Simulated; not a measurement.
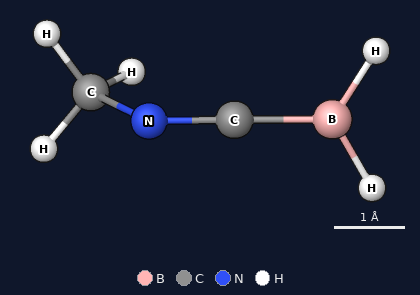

Figure 1. The structure as given in the input (ball-and-stick view, seen at a tilt).

## C₂H₅BN (charge −1): single-point calculation

- system: C₂H₅BN, charge −1
- method: RKS B3LYP-D4/def2-TZVPPD

The geometry comes from this level: PBE0-D4/def2-TZVPD.

**The input**
```yaml
crystal:
  periodic: [false, false, false]
  atoms:
    - {symbol: B, position_ang: [-0.120690, 1.992400, -0.209445]}
    - {symbol: C, position_ang: [0.217060, 0.630633, -0.448447]}
    - {symbol: N, position_ang: [0.530063, -0.550750, -0.686213]}
    - {symbol: C, position_ang: [0.059948, -1.587000, 0.221310]}
    - {symbol: H, position_ang: [-1.126699, 2.457888, -0.697636]}
    - {symbol: H, position_ang: [0.611432, 2.686071, 0.461239]}
    - {symbol: H, position_ang: [0.915587, -2.133009, 0.640949]}
    - {symbol: H, position_ang: [-0.544520, -2.320271, -0.329414]}
    - {symbol: H, position_ang: [-0.542182, -1.175962, 1.047655]}
basis:
  gaussian: {orbitals: "def2-TZVPPD.json"}
total_charge: -1
hamiltonian: {xc: {name: B3LYP}, dispersion: d4}
```

Launch command:
```bash
dft run in.yaml --threads 2 --pin off --events-out ev --progress --plain --max-ram 4352MiB
```

**What the program printed**
```
Functional definition: B3LYP
  name "B3LYP"
  cite "Stephens, Devlin, Chabalowski & Frisch, J. Phys. Chem. 98, 11623 (1994) doi:10.1021/j100096a001"
  cite "Becke, Phys. Rev. A 38, 3098 (1988) doi:10.1103/PhysRevA.38.3098"
  cite "Lee, Yang & Parr, Phys. Rev. B 37, 785 (1988) doi:10.1103/PhysRevB.37.785"
  cite "Vosko, Wilk & Nusair, Can. J. Phys. 58, 1200 (1980) doi:10.1139/p80-159"
  parameter a0 = 0.2
  parameter ax = 0.72
  parameter ac = 0.81
  exchange = (1 - a0 - ax)*slater_x + ax*b88_x + a0*exact_x
  correlation = (1 - ac)*vwn_rpa_c + ac*lyp_c
987 factors; their error is unknown
mean field evaluation 1: about -4318.5624 eV, gradient 3.8e1 eV
mean field evaluation 2: about -4308.8251 eV, gradient 5.8e1 eV
mean field evaluation 4: about -4322.9992 eV, gradient 5.8e0 eV
mean field evaluation 8: about -4323.1041 eV, gradient 3.1e-1 eV
mean field evaluation 16: about -4323.0928 eV, gradient 2.9e-4 eV
mean field -4323.09279902 eV, -158.8707300664 hartree, gradient 5.7e-5 eV, S^2 0.000000; 0 other end points of the search recorded, 0 dependent functions left out
reference -4323.09308787 eV, -158.8707406816 hartree; 15, 15 occupied and 218, 218 virtual orbitals, 987 factors
Total energy: -4323.34341757 eV, -158.8799401283 hartree
```

**Results in brief**

| quantity | value |
| --- | --- |
| outcome | converged |
| total energy | −4323.3434 eV |
| mean-field energy | −4323.0931 eV |
| dispersion energy | −0.2503 eV |
| SCF solution under orbital rotations | stable |
| hardware | 2 threads of Arm Neoverse V1, 23 GiB of memory available, shared host |
| wall time | 6.5 s (CPU time 10 s) |
| peak memory | 0.46 GiB |
